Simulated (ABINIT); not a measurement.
System: Te, space group P3_121 (No. 152).

Input of the run:
```
# Datasets: one volume each
ndtset 7
getwfk -1
scalecart1 3*0.9795861087
scalecart2 3*0.9864848297
scalecart3 3*0.9932883884
scalecart4 3*1.0000000000
scalecart5 3*1.0066227096
scalecart6 3*1.0131594038
scalecart7 3*1.0196128224

# Pseudopotentials
pp_dirpath "./"
pseudos "Te.hgh"

# Structure
acell 3*1.0
rprim
     8.4168401591     0.0000000000     0.0000000000
    -4.2084200795     7.2891973974     0.0000000000
     0.0000000000     0.0000000000    11.1947375623
ntypat 1
znucl 52
natom 3
typat 1 1 1
xred
     0.7310000000     0.7310000000     0.0000000000
     0.0000000000     0.2690000000     0.6666666667
     0.2690000000     0.0000000000     0.3333333333

# Plane-wave basis
ecut 16.0

# k points
kptopt 1
ngkpt 7 7 5
nshiftk 1
shiftk 0.0 0.0 0.0

# Exchange and correlation
ixc 7

# Bands and occupations
nband 13
occopt 3
tsmear 0.00183747

# SCF cycle
nstep 100
tolvrs 1.0e-10

# Output
iomode 3
prtwf 1
prtden 0
prteig 0
prtebands 0
enunit 2
```

Launched with:
```bash
abinit run.abi > log 2>&1
```

How it was computed, with ABINIT 10.8.3: plane-wave DFT, no spin polarisation; energies at scaled volumes of the given cell, shape and fractions fixed, counted from the fit's minimum, third-order Birch-Murnaghan fit. Level: LDA.

- k mesh: 7×7×5
- occupations: Fermi–Dirac
- smearing width: 0.05 eV
- potentials: HGH LDA
- wave cutoff: 435.4 eV

Predict the energy against volume. The volume takes the values 31.89, 32.57, 33.25, 33.93, 34.60, 35.28, 35.96 Å³/atom.

A third-order Birch–Murnaghan fit gives V0 = 32.85 Å³/atom, B0 = 54.4 GPa and B′ = 4.9. The energy is 5.03 meV/atom at volume 31.89 Å³/atom and 42.00 meV/atom at 35.96 Å³/atom; the lowest computed point is at volume 32.57 Å³/atom (0.38 meV/atom).

```tsv
volume (Å³/atom)	energy (meV/atom)
31.89	5.03
32.57	0.38
33.25	0.83
33.93	5.68
34.60	14.37
35.28	26.70
35.96	42.00
```

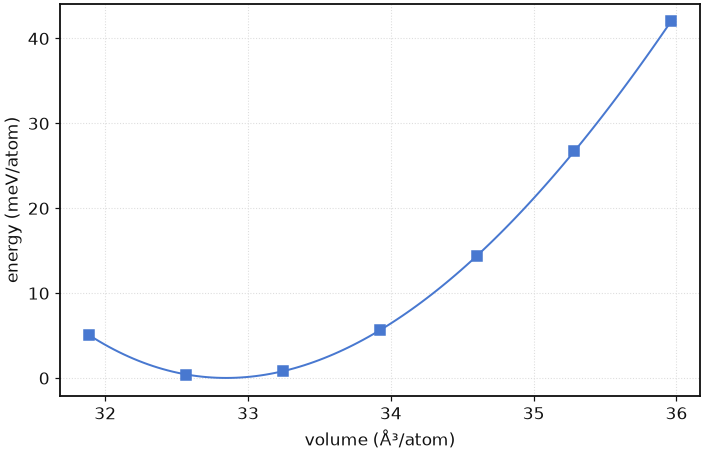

Keep in mind: pressures at fixed basis lie under the slope of the energies; the cutoff is too low for a sound stress, which is left out; shape and atomic fractions are frozen while scaling, which makes layered, chain and framework solids too stiff.

Timing: the LDA equation of state behind this (3 atoms in its input) took 96 s of wall time on one thread of Arm Neoverse V2. The host was shared with other jobs.
